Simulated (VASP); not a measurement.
# Electronic density of states of InSb

InSb, cubic, space group F4̄3m (No. 216), with a = 6.523 Å. Calculated in VASP with the r²SCAN+rVV10 functional (9 × 9 × 9 k-points). The cell was relaxed with r²SCAN+rVV10. Zero is the top of the valence band.

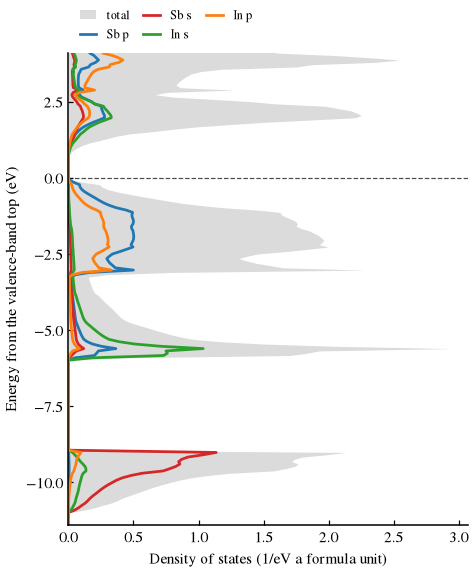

Between 0 and 0.10 eV the mesh has no states: that is the gap. The filled states reach without a break from zero down to about −6.0 eV and hold 6 electrons a formula unit. The next group, from −10.9 to −8.9 eV, holds 2 electrons: mainly Sb s (about 45 %). The run's other 10 electrons a formula unit lie deeper. Gaps from r²SCAN tend to be too small. Just above the gap the states are so sparse that the curve seems empty up to about 0.8 eV. Shares are parts of the total, and like the curves by orbital they count only what lies inside spheres round the atoms. Spin–orbit coupling is left out; with Sb and In in the crystal it would split and shift some of these bands, gaps included.

Run time: 84 s on 2 MPI ranks of AMD EPYC 7R43 (Zen 3), shared host (VASP, SCF and DOS, r2SCAN+rVV10, InSb, 2 atoms, k-mesh 9×9×9, cutoff 400 eV).
